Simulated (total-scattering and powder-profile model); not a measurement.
# SiO₂: one structure, two pair distribution functions

Stishovite (SiO₂) in the tetragonal space group P4₂/mnm, a = 4.177 Å and c = 2.665 Å. Both functions were computed from this structure, cut at Q = 20 Å⁻¹.

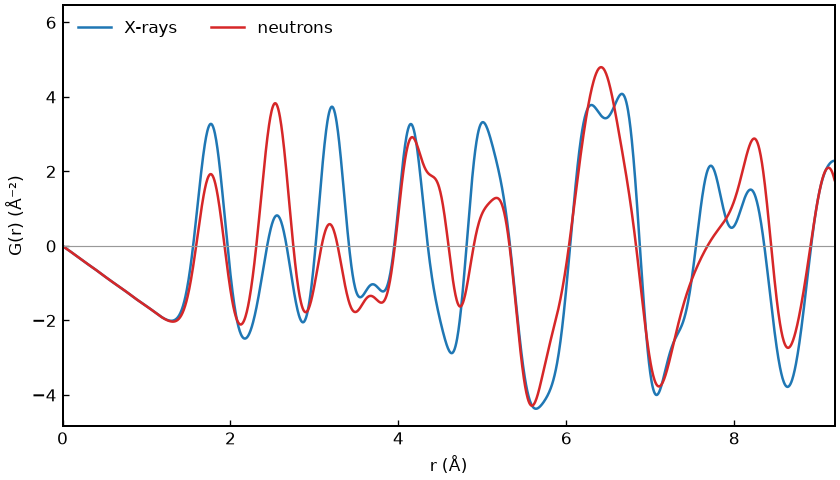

Every pair of atoms contributes at the same distance to both curves, but not with the same weight, since it counts by the product of what both atoms scatter. Si–Si pairs, nearest at 2.67 Å, have a weight of 1.96 with X-rays and 0.62 with neutrons (1 would be a pair of average scatterers). X-rays weigh atoms by their electrons (Si 14 and O 8), neutrons by nuclear scattering lengths (Si 4.1 fm and O 5.8 fm).
